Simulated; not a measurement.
System: LiY3.

Input

```
crystal:
  lattice:
    - [0.0, 3.899852, 3.899852]
    - [3.899852, 0.0, 3.899852]
    - [3.899852, 3.899852, 0.0]
  atoms:
    - { symbol: "Y", position: [0.5, 0.5, 0.5] }
    - { symbol: "Y", position: [0.75, 0.75, 0.75] }
    - { symbol: "Y", position: [0.25, 0.25, 0.25] }
    - { symbol: Li, position: [0.0, 0.0, 0.0] }
hamiltonian:
  xc: pbe
  pseudopotentials: { kind: paw }
kpoints:
  mp_grid: { grid: [6, 6, 6] }
  band_path:
    path:
      - [[0.0, 0.0, 0.0], [0.5, 0.0, 0.5], [0.5, 0.25, 0.75], [0.375, 0.375, 0.75], [0.0, 0.0, 0.0], [0.5, 0.5, 0.5], [0.625, 0.25, 0.625], [0.5, 0.25, 0.75], [0.5, 0.5, 0.5], [0.375, 0.375, 0.75]]
      - [[0.625, 0.25, 0.625], [0.5, 0.0, 0.5]]
    npoints: 14
scf:
  occupations: { method: fermi_dirac, width: 0.05 }
  n_extra_bands: 10
output:
  forces: true
  stress: true
  eigenvalues: true
  fatbands: true
  write_density: true
  write_potential: true
  elf: true
  volumetric_format: npy
```

Launched as:

```sh
dft run input.yaml --threads 2 --pin off --max-ram 5632MiB --backend cpu --events-out ev --progress --plain --runs-dir out
```

Below, planes, directions and counts refer to the conventional cell (a = 7.80 Å, b = 7.80 Å, c = 7.80 Å, α = 90.00°, β = 90.00°, γ = 90.00°).

Space group Fm-3m; a structure from a database of computed crystals, not necessarily the ambient phase.

Level of theory: Kohn-Sham DFT of a periodic cell, PBE, built-in PAW.

Question: What will maps of the valence pseudo-density and electron localisation function show?

Answer: Y–Y (3.38 Å): ρ at the midpoint is about 0.1 e/Å³; the ELF is about 0.10 at the midpoint: no shared electron pair shows on this line.
Li–Y (3.38 Å): the density is about 0.08 e/Å³ at the midpoint, with its minimum of 0.06 e/Å³ about 1.0 Å from Li; the ELF is about 0.20 at the midpoint (no localised pair shows between them).

Question: Does the calculation make it a metal, or give it a gap?

Answer: It is gapless in this calculation (a metal or semimetal).

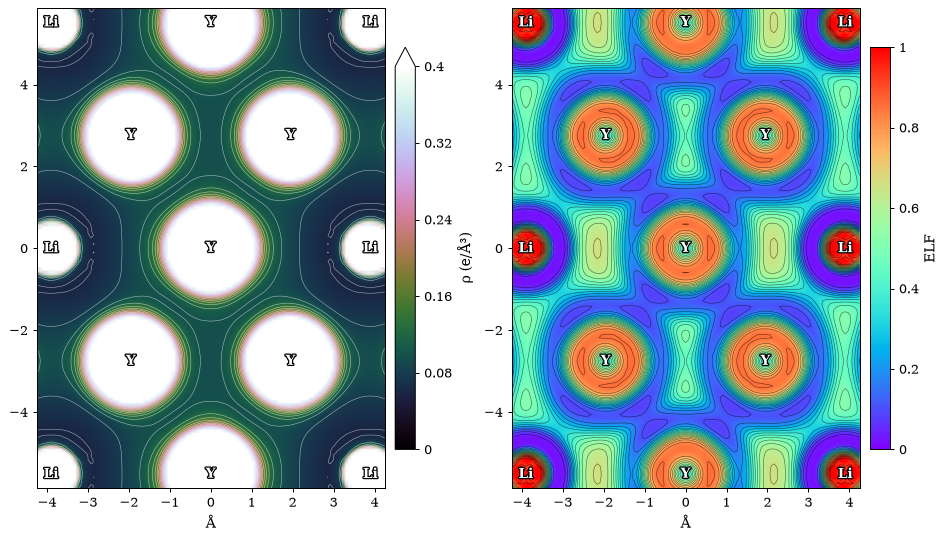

Computed valence pseudo-density and electron localisation function on the (011) plane of the conventional cell, in this order. 

The PBE band structure behind this (4 atoms in its input) needed 6 s on 2 threads of AMD EPYC 7R43 (Zen 3), with a peak memory of 0.56 GiB. The host was shared with other jobs. The program was a development build.
